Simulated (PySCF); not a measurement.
**INa (Sodium Iodide): RPA@PBE/def2-TZVP (core potential)**

Aim: the vertical ionisation energy of INa (Sodium Iodide) at RPA@PBE/def2-TZVP (core potential), from 2 runs. Input form: a Python script.

The calculation is run with PySCF 2.14.0.

## (1) Starting point

INa has 2 atoms, charge 0, and is taken as a singlet. As SMILES, `[Na][I]`. Geometry: relaxed at PBE0-D4/def2-TZVP.

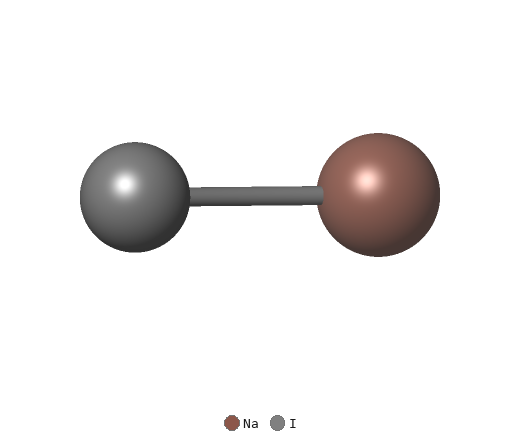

Viewed from a chosen angle; sodium brown, iodine grey.

## (2) A single-point energy at RPA@PBE/def2-TZVP (core potential)

The input, run.py:

```python
# Sodium Iodide
from pyscf import gto, dft
from pyscf.gw.rpa import RPA

mol = gto.Mole()
mol.atom = [
    ('Na', (-0.000000, 0.000000, 0.044310)),
    ('I', (0.000000, -0.000000, 2.758810)),
]
mol.verbose = 3
mol.max_memory = 1860
mol.ecp = {'I': 'def2-svp'}
mol.spin = 0
mol.basis = 'def2-tzvp'
mol.build()

calc0 = dft.RKS(mol, xc='pbe')
calc0.conv_tol = 1e-10
calc0.grids.level = 5
calc0.kernel()
if not calc0.converged:
    calc0 = calc0.newton().run(calc0.mo_coeff, calc0.mo_occ)

rpa = RPA(calc0, frozen=5)
rpa.kernel()
e_exx = calc0.to_hf().energy_tot(calc0.make_rdm1())
e_final = e_exx + rpa.e_corr
print('E = %.10f Eh' % e_final)
```

Launch:

```
OMP_NUM_THREADS=1 python run.py
```

The program printed:

```text
converged SCF energy = -459.943825115143

WARN: Even tempered Gaussians are generated as DF auxbasis for  I

E(RPA) = -459.449766712701  E_corr = -0.863741641557496  E_hf = -458.586025071143
E = -459.4495809459 Eh
```

It took 8.7 s on 1 thread of Arm Neoverse V1, shared host; peak memory 0.38 GiB.

## (3) The doublet cation at the same level

The input, input.py:

```python
from pyscf import gto, dft
from pyscf.gw.urpa import URPA

system = gto.M(
    atom='''
Na   0.000000   0.000000   0.044310
I    0.000000   0.000000   2.758810
''',
    verbose=4,
    spin=1,
    ecp={'I': 'def2-svp'},
    charge=1,
    basis='def2-tzvp',
    max_memory=1860,
)

ks = dft.UKS(system)
ks.xc = 'pbe'
ks.grids.level = 5
ks.conv_tol = 1e-10
ks.kernel()
if not ks.converged:
    ks = ks.newton().run(ks.mo_coeff, ks.mo_occ)

rpa = URPA(ks, frozen=5)
rpa.kernel()
e_exx = ks.to_hf().energy_tot(ks.make_rdm1())
etot = e_exx + rpa.e_corr
print(f'total energy: {etot:.8f} hartree')
```

Launch:

```
OMP_NUM_THREADS=1 python input.py
```

The program printed:

```text
PySCF version 2.14.0

[INPUT] num. atoms = 2
[INPUT] num. electrons = 35
[INPUT] charge = 1
[INPUT] spin (= nelec alpha-beta = 2S) = 1
[INPUT] symmetry False subgroup None
[INPUT] Mole.unit = angstrom
[INPUT] Symbol           X                Y                Z      unit          X                Y                Z       unit  Magmom
[INPUT]  1 Na     0.000000000000   0.000000000000   0.044310000000 AA    0.000000000000   0.000000000000   0.083733764579 Bohr   0.0
[INPUT]  2 I      0.000000000000   0.000000000000   2.758810000000 AA    0.000000000000   0.000000000000   5.213395329711 Bohr   0.0

nuclear repulsion = 53.6097745452201
number of shells = 28
number of NR pGTOs = 148
number of NR cGTOs = 82
basis = def2-tzvp
ecp = {'I': 'def2-svp'}

******** <class 'pyscf.dft.uks.UKS'> ********
method = UKS
initial guess = minao
damping factor = 0
level_shift factor = 0
DIIS = <class 'pyscf.scf.diis.CDIIS'>
diis_start_cycle = 1
diis_space = 8
diis_damp = 0
SCF conv_tol = 1e-10
SCF conv_tol_grad = None
SCF max_cycles = 50
direct_scf = True
direct_scf_tol = 1e-13
number electrons alpha = 18  beta = 17
XC library pyscf.dft.libxc version 7.0.0
    S. Lehtola, C. Steigemann, M. J.T. Oliveira, and M. A.L. Marques.,  SoftwareX 7, 1–5 (2018)
XC functionals = pbe
    J. P. Perdew, K. Burke, and M. Ernzerhof.,  Phys. Rev. Lett. 77, 3865 (1996)
    J. P. Perdew, K. Burke, and M. Ernzerhof.,  Phys. Rev. Lett. 78, 1396 (1997)
    J. P. Perdew, K. Burke, and M. Ernzerhof.,  Phys. Rev. Lett. 77, 3865 (1996)
    J. P. Perdew, K. Burke, and M. Ernzerhof.,  Phys. Rev. Lett. 78, 1396 (1997)
radial grids:
    Treutler-Ahlrichs [JCP 102, 346 (1995); DOI:10.1063/1.469408] (M4) radial grids

becke partition: Becke, JCP 88, 2547 (1988); DOI:10.1063/1.454033
pruning grids: <function nwchem_prune>
grids dens level: 5
symmetrized grids: False
atomic radii adjust function: <function treutler_atomic_radii_adjust>
small_rho_cutoff = 0
Set gradient conv threshold to 1e-05
tot grids = 87424
init E= -417.927830641319
[... the frontier-level lines of each cycle are left out ...]



cycle= 1 E= -458.080833363808  delta_E= -40.2  |g|= 2.41  |ddm|= 13.5
cycle= 2 E= -457.183936368782  delta_E= 0.897  |g|= 2.74  |ddm|= 6.42
cycle= 3 E= -459.595434574456  delta_E= -2.41  |g|= 0.262  |ddm|= 3.39
cycle= 4 E= -459.604111519924  delta_E= -0.00868  |g|= 0.303  |ddm|=  1.3
cycle= 5 E= -459.638635478049  delta_E= -0.0345  |g|= 0.0718  |ddm|= 1.05



cycle= 6 E= -459.641545792768  delta_E= -0.00291  |g|= 0.0227  |ddm|= 0.0956
cycle= 7 E= -459.641821349597  delta_E= -0.000276  |g|= 0.00826  |ddm|= 0.0451
cycle= 8 E= -459.641841749793  delta_E= -2.04e-05  |g|= 0.00602  |ddm|= 0.0609
cycle= 9 E= -459.64186223906  delta_E= -2.05e-05  |g|= 0.00122  |ddm|= 0.0364
cycle= 10 E= -459.641862900084  delta_E= -6.61e-07  |g|= 0.000207  |ddm|= 0.00469
cycle= 11 E= -459.641862913351  delta_E= -1.33e-08  |g|= 4.47e-05  |ddm|= 0.000219
cycle= 12 E= -459.641862914052  delta_E= -7.01e-10  |g|= 4.58e-06  |ddm|= 4.46e-05
cycle= 13 E= -459.64186291406  delta_E= -7.73e-12  |g|= 4.17e-07  |ddm|= 5.86e-06
Extra cycle  E= -459.64186291406  delta_E= -2.27e-13  |g|= 2.42e-07  |ddm|= 1.41e-06
converged SCF energy = -459.64186291406  <S^2> = 0.75235752  2S+1 = 2.0023561
ETB for Na: l = 0, exps = 0.0385372325 * 2^n , n = 0..17
ETB for Na: l = 1, exps = 0.048085693818432106 * 2^n , n = 0..14
ETB for Na: l = 2, exps = 0.06 * 2^n , n = 0..12
ETB for Na: l = 3, exps = 0.10954451150103323 * 2^n , n = 0..8
ETB for Na: l = 4, exps = 0.2 * 2^n , n = 0..4
ETB for I: l = 0, exps = 0.24775838728 * 2^n , n = 0..12
ETB for I: l = 1, exps = 0.19262322786216174 * 2^n , n = 0..10
ETB for I: l = 2, exps = 0.149757626046 * 2^n , n = 0..11
ETB for I: l = 3, exps = 0.225649269565935 * 2^n , n = 0..8
ETB for I: l = 4, exps = 0.34 * 2^n , n = 0..7
ETB for I: l = 5, exps = 0.5478725165583688 * 2^n , n = 0..5
ETB for I: l = 6, exps = 0.88283616 * 2^n , n = 0..2

WARN: Even tempered Gaussians are generated as DF auxbasis for  I

******** <class 'pyscf.gw.urpa.URPA'> ********
nocc = (np.int64(13), np.int64(12)), nmo = (77, 77)
frozen orbitals 5
mem_avail = 1647.05  mem_blk = 0.05  auxlen = 445

******** <class 'pyscf.df.df.DF'> ********
auxbasis = auxmol.basis = {'Na': 'def2-tzvp-ri', 'I': [[0, [np.float64(1014.81835429888), 1]], [0, [np.float64(507.40917714944), 1]], [0, [np.float64(253.70458857472), 1]], [0, [np.float64(126.85229428736), 1]], [0, [np.float64(63.42614714368), 1]], [0, [np.float64(31.71307357184), 1]], [0, [np.float64(15.85653678592), 1]], [0, [np.float64(7.92826839296), 1]], [0, [np.float64(3.96413419648), 1]], [0, [np.float64(1.98206709824), 1]], [0, [np.float64(0.99103354912), 1]], [0, [np.float64(0.49551677456), 1]], [0, [np.float64(0.24775838728), 1]], [1, [np.float64(197.24618533085362), 1]], [1, [np.float64(98.62309266542681), 1]], [1, [np.float64(49.311546332713405), 1]], [1, [np.float64(24.655773166356703), 1]], [1, [np.float64(12.327886583178351), 1]], [1, [np.float64(6.163943291589176), 1]], [1, [np.float64(3.081971645794588), 1]], [1, [np.float64(1.540985822897294), 1]], [1, [np.float64(0.770492911448647), 1]], [1, [np.float64(0.3852464557243235), 1]], [1, [np.float64(0.19262322786216174), 1]], [2, [np.float64(306.703618142208), 1]], [2, [np.float64(153.351809071104), 1]], [2, [np.float64(76.675904535552), 1]], [2, [np.float64(38.337952267776), 1]], [2, [np.float64(19.168976133888), 1]], [2, [np.float64(9.584488066944), 1]], [2, [np.float64(4.792244033472), 1]], [2, [np.float64(2.396122016736), 1]], [2, [np.float64(1.198061008368), 1]], [2, [np.float64(0.599030504184), 1]], [2, [np.float64(0.299515252092), 1]], [2, [np.float64(0.149757626046), 1]], [3, [np.float64(57.76621300887936), 1]], [3, [np.float64(28.88310650443968), 1]], [3, [np.float64(14.44155325221984), 1]], [3, [np.float64(7.22077662610992), 1]], [3, [np.float64(3.61038831305496), 1]], [3, [np.float64(1.80519415652748), 1]], [3, [np.float64(0.90259707826374), 1]], [3, [np.float64(0.45129853913187), 1]], [3, [np.float64(0.225649269565935), 1]], [4, [np.float64(43.52), 1]], [4, [np.float64(21.76), 1]], [4, [np.float64(10.88), 1]], [4, [np.float64(5.44), 1]], [4, [np.float64(2.72), 1]], [4, [np.float64(1.36), 1]], [4, [np.float64(0.68), 1]], [4, [np.float64(0.34), 1]], [5, [np.float64(17.5319205298678), 1]], [5, [np.float64(8.7659602649339), 1]], [5, [np.float64(4.38298013246695), 1]], [5, [np.float64(2.191490066233475), 1]], [5, [np.float64(1.0957450331167375), 1]], [5, [np.float64(0.5478725165583688), 1]], [6, [np.float64(3.53134464), 1]], [6, [np.float64(1.76567232), 1]], [6, [np.float64(0.88283616), 1]]]}
Lowest orbital energy difference: ( 2.0899e-01,  4.7181e-03)
E(URPA) = -459.153602735005  E_corr = -0.830976225159714  E_hf = -458.322626509845
total energy: -459.15348044 hartree
```

Wall time 16 s (1 thread of Arm Neoverse V1, shared host); peak memory 0.39 GiB.

## (4) What came out

Level: RPA@PBE/def2-TZVP (core potential), 5 core orbitals frozen.

| quantity | value |
| --- | --- |
| singlet INa: total energy | -459.44958 Eh |
| singlet INa: dipole moment (PBE Kohn–Sham density) | 8.51 D |
| singlet INa: HOMO energy (PBE Kohn–Sham orbitals) | -4.91 eV |
| singlet INa: LUMO energy (PBE Kohn–Sham orbitals) | -2.40 eV |
| singlet INa: HOMO–LUMO gap (PBE Kohn–Sham orbitals) | 2.51 eV |
| singlet INa: RPA correlation energy (valence) | -863.7 mEh |
| doublet cation: total energy | -459.15348 Eh |
| doublet cation: HOMO energy (PBE Kohn–Sham orbitals) (highest over α and β) | -11.75 eV |
| doublet cation: LUMO energy (PBE Kohn–Sham orbitals) (lowest over α and β) | -11.62 eV |
| doublet cation: RPA correlation energy (valence) | -831.0 mEh |
| doublet cation: ⟨S²⟩ | 0.752 |
| vertical ionisation energy (to the doublet cation) | 8.057 eV |

What this shows: Removing an electron at fixed nuclei costs 8.06 eV (777 kJ/mol).
